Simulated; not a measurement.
# Single-point calculation, with input and output: Co₂Si (part 1 of 2)

System: Co₂Si (Pnma, 12 atoms in the cell).
Method: DFT r2SCAN, scalar-relativistic, plane waves, PAW, spin-polarised.

The structure derives from an entry of the Crystallography Open Database. It belongs to a series of runs on one base structure; here: structure reported for this formula (Pnma, No. 62). Figures and captions count atoms from 1; the log counts them from 0 in places.

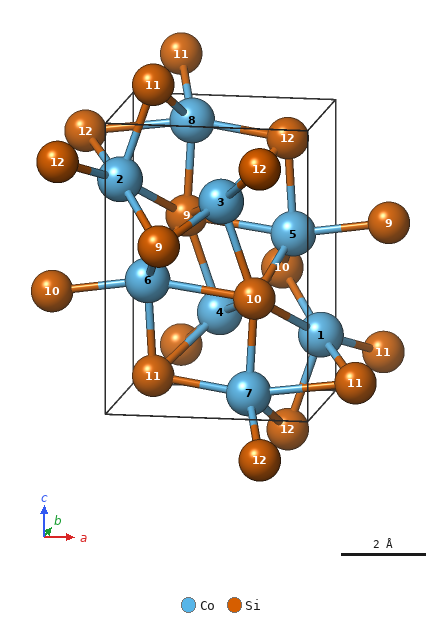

Figure 1. The input geometry (ball-and-stick view of the cell of the calculation, seen slightly off an axis; bonded neighbours outside the cell are drawn too; atoms are numbered from 1 in the order of the input). An atom can appear more than once, as a periodic image.

Summary

| quantity | value |
| --- | --- |
| outcome | converged |
| space group (tolerance 0.01 Å) | Pnma (62) |
| electrons treated | 152 |
| free energy | −43612.3359 eV |
| Fermi energy | 16.971 eV |
| gap on the k-point mesh | none (metallic) |
| net moment of the cell | 6.70 μB |
| integrated absolute moment | 8.76 μB |
| pressure | −8.77 GPa |
| largest force (length of the vector) | 0.367 eV/Å |
| hardware | 1 thread of Arm Neoverse V1, 24 GiB of memory available, shared host |
| wall time | 5.8 min |
| peak memory | 1.2 GiB |

The electronic state found may not be the lowest one. Warnings of the run: the state was not tested for a lower one. The cell is under a tension of 8.8 GPa at this level, so it is not at its equilibrium volume.

Input file
```yaml
crystal:
  lattice:
    - [4.918, 0.0, 0.0]
    - [0.0, 3.738, 0.0]
    - [0.0, 0.0, 7.109]
  atoms:
    - { symbol: Co, position: [0.962, 0.75, 0.218], spin: 3.0 }
    - { symbol: Co, position: [0.038, 0.25, 0.782], spin: 3.0 }
    - { symbol: Co, position: [0.538, 0.25, 0.718], spin: 3.0 }
    - { symbol: Co, position: [0.462, 0.75, 0.282], spin: 3.0 }
    - { symbol: Co, position: [0.826, 0.75, 0.562], spin: 3.0 }
    - { symbol: Co, position: [0.174, 0.25, 0.438], spin: 3.0 }
    - { symbol: Co, position: [0.674, 0.25, 0.062], spin: 3.0 }
    - { symbol: Co, position: [0.326, 0.75, 0.938], spin: 3.0 }
    - { symbol: Si, position: [0.298, 0.75, 0.611] }
    - { symbol: Si, position: [0.702, 0.25, 0.389] }
    - { symbol: Si, position: [0.202, 0.25, 0.111] }
    - { symbol: Si, position: [0.798, 0.75, 0.889] }
basis:
  ecutwfc: 500
kpoints:
  mp_grid: { grid: [4, 6, 4] }
hamiltonian:
  xc: r2scan
scf:
  occupations: { method: gaussian, width: 0.1 }
  lower_state_search: "off"
output:
  forces: true
  stress: true
  eigenvalues: true
  populations: true
magnetization:
  spin_polarized: true
```

Run as:
```bash
dft run input.yaml --threads 1 --pin off --max-ram 3072MiB --backend cpu --events-out ev --progress --plain --runs-dir out
```

The program's output
```
Engine: dft, aarch64-unknown-linux-gnu
Pseudopotentials: kind: paw
Pseudopotential: Co, paw, valence charge 17, recommended cutoff 500 eV (meta_gga), Co.paw
Pseudopotential: Si, paw, valence charge 4, recommended cutoff 500 eV (meta_gga), Si.paw
Functional definition: r2SCAN
  parameter k0 = 0.174
  parameter k1 = 0.065
  parameter a1 = 4.9479
  exchange = r2scan_x(k0 = k0, k1 = k1, a1 = a1)
  correlation = r2scan_c
Crystal: 12 atoms, lattice volume = 130.688 Å³
Basis set: ecut = 500 eV, 3313 PW (Γ), exchange–correlation on 144×120×216 points (64 copies of the dense FFT grid, shifted against one another)
Bands: 106, of which v1, the nominal top of the filled ones, is band 76 counted from 1 (75 counted from 0)
Symmetry: 8 space group operations
Space group: Pnma (ITA 62), of the structure as read, at distance tolerance 5.1e-5 Å
Magnetic group: BNS 62.441 (UNI 539), of the structure as read, at distance tolerance 5.1e-5 Å
k-points: 36 of 96
Non-local potential: Co, projectors of the file, l = 0: 3, l = 1: 2, l = 2: 3, l = 3: 1
Non-local potential: Si, projectors of the file, l = 0: 2, l = 1: 2, l = 2: 2
PAW form: soft (Blöchl's): semilocal exchange-correlation on the pseudo side does not see the compensation charge
PAW frozen core: Co, regenerated for the run's functional (the file was generated under x = pbe(κ = 0.804, μ = 0.2195149727645171), c = pbe(β = 0.06672455060314922))
PAW frozen core: Si, regenerated for the run's functional (the file was generated under x = pbe(κ = 0.804, μ = 0.2195149727645171), c = pbe(β = 0.06672455060314922))
PAW one-centre angular grid: Co, 590 points (default); XC on 160 Gauss nodes
PAW one-centre angular grid: Si, 302 points (default); XC on 160 Gauss nodes
Initial density: superposition of atomic densities (chi_scale 0.1, normalization cell)
Starting moments: Σ|m| = 24 μB on 8 of 12 sites
Initial wavefunctions: pseudopotential atomic-orbital guess
Functional: x = r2scan, c = r2scan; τ floored in thin density (d = 2e-4 eV/Å³)
iter 1 solved again at ethr=1.41e-3 eV; its pass at ethr=3.10e-3 eV (dr2=2.15e0 eV) is discarded
SCF iter   1: F=-43609.502251 eV  HF=-43606.075936 eV  |F-HF|=3.43e0  |Δ(HF+E_count)|=         —  Δρ=1.24e-1 (↑1.15e-1 ↓1.24e-1)  dr2=2.12e0  dr2_τ=3.24e-1  dr2_m=1.67e1  M=12.141 μB ∫|m|=14.777 μB  β_m=0.61  ethr=1.41e-3  ⟨swp⟩=2.1  Hψ=38209  notcnv=0
Mixer restart at iter 1: flushing history
preconditioner: auto → Kerker (q_TF=auto, 2.798 Å⁻¹)  [metal: Δε(μ)=0.003 eV  Ē_g=10.154 eV  σ=0.100 eV  W_gap=0.02  n_scr=52 (ndim 8)  ℏωp=30.5 eV  f_vac=0.000  D(μ)=15.36/eV (n_scr^D=224)]
spin=Collinear: Kerker preconditioning applied to the charge; magnetization (m = ρ↑ − ρ↓) channel mixes plain (no charge-response kernel on spin).
spin-set hold released at iteration 1 (the charge has settled, or the pull on large starting moments outlasts its swing): the magnetisation degrees of freedom join the quasi-Newton model from the next iteration; the mixer history was flushed
SCF iter   2: F=-43609.872758 eV  HF=-43609.155277 eV  |F-HF|=7.17e-1  |Δ(HF+E_count)|=    3.08e0  Δρ=6.81e-2 (↑5.76e-2 ↓6.81e-2)  dr2=2.11e0  dr2_τ=1.35e-1  dr2_m=4.27e0  M=11.054 μB ∫|m|=14.083 μB  β_m=1.20  ethr=1.40e-3  ⟨swp⟩=2.6  Hψ=12375  notcnv=0  κ⁻¹=1.0e0(r=1)
SCF iter   3: F=-43607.218120 eV  HF=-43609.983995 eV  |F-HF|=2.77e0  |Δ(HF+E_count)|=   8.29e-1  Δρ=6.54e-2 (↑1.37e-2 ↓6.54e-2)  dr2=5.66e0  dr2_τ=1.86e-2  dr2_m=1.17e0  M=9.442 μB ∫|m|=13.091 μB  β_m=1.20  ethr=1.39e-3  ⟨swp⟩=2.8  Hψ=14501  notcnv=0  defer=309  κ⁻¹=4.3e-1(r=2)
SCF iter   4: F=-43611.579490 eV  HF=-43610.760122 eV  |F-HF|=8.19e-1  |Δ(HF+E_count)|=   7.76e-1  Δρ=1.82e-2 (↑1.54e-2 ↓1.82e-2)  dr2=6.53e-1  dr2_τ=2.44e-3  dr2_m=2.07e-1  M=8.917 μB ∫|m|=12.457 μB  β_m=1.20  ethr=1.39e-3  ⟨swp⟩=2.0  Hψ=9806  notcnv=0  defer=1151  κ⁻¹=3.7e-3(r=3)
SCF iter   5: F=-43612.136662 eV  HF=-43611.921247 eV  |F-HF|=2.15e-1  |Δ(HF+E_count)|=    1.16e0  Δρ=6.39e-3 (↑6.31e-3 ↓6.39e-3)  dr2=1.38e-1  dr2_τ=1.98e-3  dr2_m=1.04e-2  M=7.651 μB ∫|m|=10.637 μB  β_m=1.20  ethr=4.29e-4  ⟨swp⟩=2.5  Hψ=12431  notcnv=0  defer=1151  κ⁻¹=1.5e-3(r=4)
SCF iter   6: F=-43612.305297 eV  HF=-43612.266578 eV  |F-HF|=3.87e-2  |Δ(HF+E_count)|=   3.45e-1  Δρ=4.97e-3 (↑4.97e-3 ↓3.88e-3)  dr2=1.86e-2  dr2_τ=7.58e-4  dr2_m=8.35e-3  M=6.927 μB ∫|m|=9.212 μB  β_m=1.20  ethr=9.10e-5  ⟨swp⟩=2.0  Hψ=14650  notcnv=0  defer=1157  κ⁻¹=4.3e-4(r=5)
SCF iter   7: F=-43612.313963 eV  HF=-43612.294790 eV  |F-HF|=1.92e-2  |Δ(HF+E_count)|=   2.82e-2  Δρ=3.42e-3 (↑2.50e-3 ↓3.42e-3)  dr2=1.42e-2  dr2_τ=2.69e-4  dr2_m=3.13e-3  M=6.876 μB ∫|m|=9.084 μB  β_m=1.20  ethr=1.23e-5  ⟨swp⟩=2.2  Hψ=11338  notcnv=0  defer=1157  κ⁻¹=1.5e-4(r=6)
SCF iter   8: F=-43612.326171 eV  HF=-43612.318518 eV  |F-HF|=7.65e-3  |Δ(HF+E_count)|=   2.37e-2  Δρ=2.08e-3 (↑1.86e-3 ↓2.08e-3)  dr2=4.33e-3  dr2_τ=6.77e-5  dr2_m=3.02e-3  M=6.858 μB ∫|m|=9.036 μB  β_m=1.20  ethr=9.32e-6  ⟨swp⟩=2.0  Hψ=11563  notcnv=0  defer=1157  κ⁻¹=4.1e-5(r=7)
SCF iter   9: F=-43612.330294 eV  HF=-43612.329225 eV  |F-HF|=1.07e-3  |Δ(HF+E_count)|=   1.07e-2  Δρ=1.36e-3 (↑1.15e-3 ↓1.36e-3)  dr2=3.31e-3  dr2_τ=2.80e-5  dr2_m=9.24e-4  M=6.802 μB ∫|m|=8.942 μB  β_m=1.20  ethr=2.85e-6  ⟨swp⟩=2.2  Hψ=11843  notcnv=0  defer=1157  κ⁻¹=2.2e-5(r=8)
SCF iter  10: F=-43612.332359 eV  HF=-43612.330953 eV  |F-HF|=1.41e-3  |Δ(HF+E_count)|=   1.73e-3  Δρ=1.18e-3 (↑9.08e-4 ↓1.18e-3)  dr2=1.38e-3  dr2_τ=1.60e-5  dr2_m=9.57e-4  M=6.797 μB ∫|m|=8.933 μB  β_m=1.20  ethr=2.17e-6  ⟨swp⟩=2.0  Hψ=8645  notcnv=0  defer=1157  κ⁻¹=1.5e-5(r=8)
SCF iter  11: F=-43612.334792 eV  HF=-43612.334032 eV  |F-HF|=7.59e-4  |Δ(HF+E_count)|=   3.08e-3  Δρ=6.97e-4 (↑3.91e-4 ↓6.97e-4)  dr2=3.92e-4  dr2_τ=3.73e-6  dr2_m=2.64e-4  M=6.742 μB ∫|m|=8.835 μB  β_m=1.20  ethr=9.09e-7  ⟨swp⟩=2.0  Hψ=11102  notcnv=0  defer=1157  κ⁻¹=6.9e-6(r=8)
SCF iter  12: F=-43612.334915 eV  HF=-43612.334626 eV  |F-HF|=2.90e-4  |Δ(HF+E_count)|=   5.93e-4  Δρ=7.86e-4 (↑2.89e-4 ↓7.86e-4)  dr2=6.80e-4  dr2_τ=3.83e-6  dr2_m=2.22e-4  M=6.741 μB ∫|m|=8.828 μB  β_m=1.20  ethr=2.58e-7  ⟨swp⟩=2.0  Hψ=9408  notcnv=0  defer=1157  κ⁻¹=4.1e-5(r=8)
SCF iter  13: F=-43612.335402 eV  HF=-43612.335057 eV  |F-HF|=3.45e-4  |Δ(HF+E_count)|=   4.32e-4  Δρ=4.04e-4 (↑2.35e-4 ↓4.04e-4)  dr2=1.60e-4  dr2_τ=1.38e-6  dr2_m=9.24e-5  M=6.728 μB ∫|m|=8.807 μB  β_m=1.20  ethr=2.58e-7  ⟨swp⟩=2.0  Hψ=10848  notcnv=0  defer=1157  κ⁻¹=1.7e-4(r=8)
SCF iter  14: F=-43612.335791 eV  HF=-43612.335721 eV  |F-HF|=7.01e-5  |Δ(HF+E_count)|=   6.64e-4  Δρ=2.13e-4 (↑1.34e-4 ↓2.13e-4)  dr2=5.66e-5  dr2_τ=5.79e-7  dr2_m=2.38e-5  M=6.708 μB ∫|m|=8.773 μB  β_m=1.20  ethr=1.05e-7  ⟨swp⟩=2.1  Hψ=12295  notcnv=0  defer=1157  κ⁻¹=4.4e-4(r=8)
SCF iter  15: F=-43612.335870 eV  HF=-43612.335823 eV  |F-HF|=4.70e-5  |Δ(HF+E_count)|=   1.02e-4  Δρ=1.00e-4 (↑9.51e-5 ↓1.00e-4)  dr2=1.12e-5  dr2_τ=3.71e-7  dr2_m=1.90e-6  M=6.695 μB ∫|m|=8.751 μB  β_m=1.20  ethr=3.72e-8  ⟨swp⟩=2.6  Hψ=12641  notcnv=0  defer=1157  κ⁻¹=2.8e-4(r=8)
SCF iter  16: F=-43612.335894 eV  HF=-43612.335882 eV  |F-HF|=1.23e-5  |Δ(HF+E_count)|=   5.85e-5  Δρ=9.14e-5 (↑4.51e-5 ↓9.14e-5)  dr2=7.73e-6  dr2_τ=1.66e-7  dr2_m=1.86e-6  M=6.695 μB ∫|m|=8.753 μB  β_m=1.20  ethr=7.39e-9  ⟨swp⟩=2.0  Hψ=11999  notcnv=0  defer=1157  κ⁻¹=2.3e-4(r=8)
SCF iter  17: F=-43612.335897 eV  HF=-43612.335892 eV  |F-HF|=4.80e-6  |Δ(HF+E_count)|=   1.05e-5  Δρ=4.54e-5 (↑3.47e-5 ↓4.54e-5)  dr2=3.00e-6  dr2_τ=4.23e-8  dr2_m=8.58e-7  M=6.700 μB ∫|m|=8.761 μB  β_m=1.20  ethr=5.09e-9  ⟨swp⟩=2.0  Hψ=11975  notcnv=0  defer=1157  κ⁻¹=2.9e-4(r=8)
SCF iter  18: F=-43612.335903 eV  HF=-43612.335902 eV  |F-HF|=1.26e-6  |Δ(HF+E_count)|=   9.22e-6  Δρ=2.51e-5 (↑2.19e-5 ↓2.51e-5)  dr2=5.26e-7  dr2_τ=1.71e-8  dr2_m=4.00e-7  M=6.698 μB ∫|m|=8.759 μB  β_m=1.20  ethr=1.97e-9  ⟨swp⟩=2.0  Hψ=11263  notcnv=0  defer=1157  κ⁻¹=1.1e-4(r=8)
SCF iter  19: F=-43612.335904 eV  HF=-43612.335904 eV  |F-HF|=6.36e-7  |Δ(HF+E_count)|=   1.98e-6  Δρ=1.19e-5 (↑1.07e-5 ↓1.19e-5)  dr2=1.61e-7  dr2_τ=8.73e-9  dr2_m=1.22e-8  M=6.697 μB ∫|m|=8.756 μB  β_m=1.20  ethr=3.46e-10  ⟨swp⟩=2.5  Hψ=12027  notcnv=0  defer=1157  κ⁻¹=6.0e-5(r=8)
SCF iter  20: F=-43612.335904 eV  HF=-43612.335904 eV  |F-HF|=1.78e-7  |Δ(HF+E_count)|=   6.92e-7  Δρ=5.45e-6 (↑5.10e-6 ↓5.45e-6)  dr2=3.28e-8  dr2_τ=1.43e-9  dr2_m=4.74e-9  M=6.697 μB ∫|m|=8.756 μB  β_m=1.20  ethr=6.58e-11  ⟨swp⟩=10.0  Hψ=35711  notcnv=0  κ⁻¹=3.7e-5(r=8)
SCF iter  21: F=-43612.335905 eV  HF=-43612.335905 eV  |F-HF|=3.63e-8  |Δ(HF+E_count)|=   2.22e-7  Δρ=3.31e-6 (↑2.64e-6 ↓3.31e-6)  dr2=1.00e-8  dr2_τ=3.32e-10  dr2_m=1.71e-9  M=6.697 μB ∫|m|=8.757 μB  ethr=2.16e-11  ⟨swp⟩=4.2  Hψ=22346  notcnv=0
SCF 1 converged in 21 iterations: F = -43612.335905 eV  dr2 = 1.00e-8
  greatest PAW one-centre occupation: 1.004 electrons in one spin orbital (limit 2), on the Co atom at site 3 (counted from 0), in its partial waves of l = 1
```

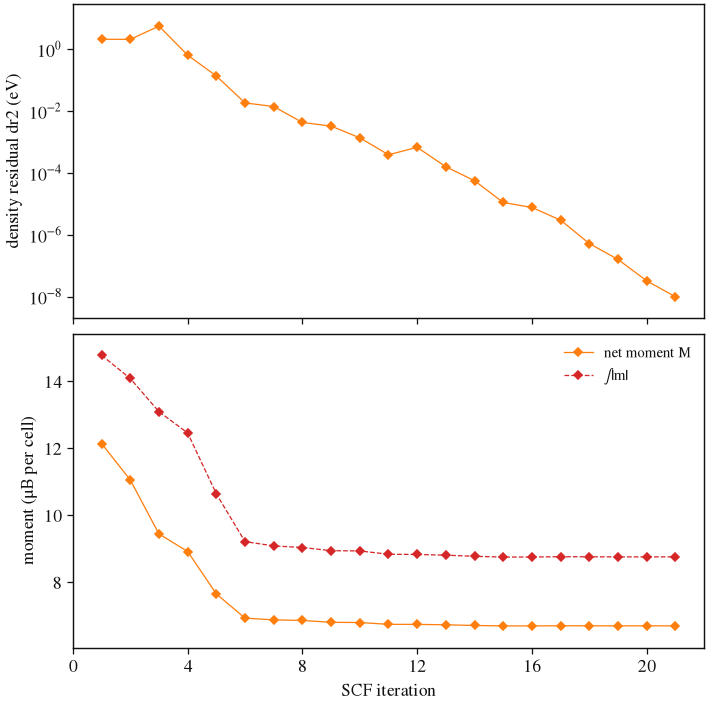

Figure 2. Convergence of the self-consistent field: density residual dr2 and magnetic moment against the SCF iteration. The residual comes down, with one marked jump up, by a factor of about 2.5, at step 3. The net moment goes from 12.1 to 6.7 μB per cell.
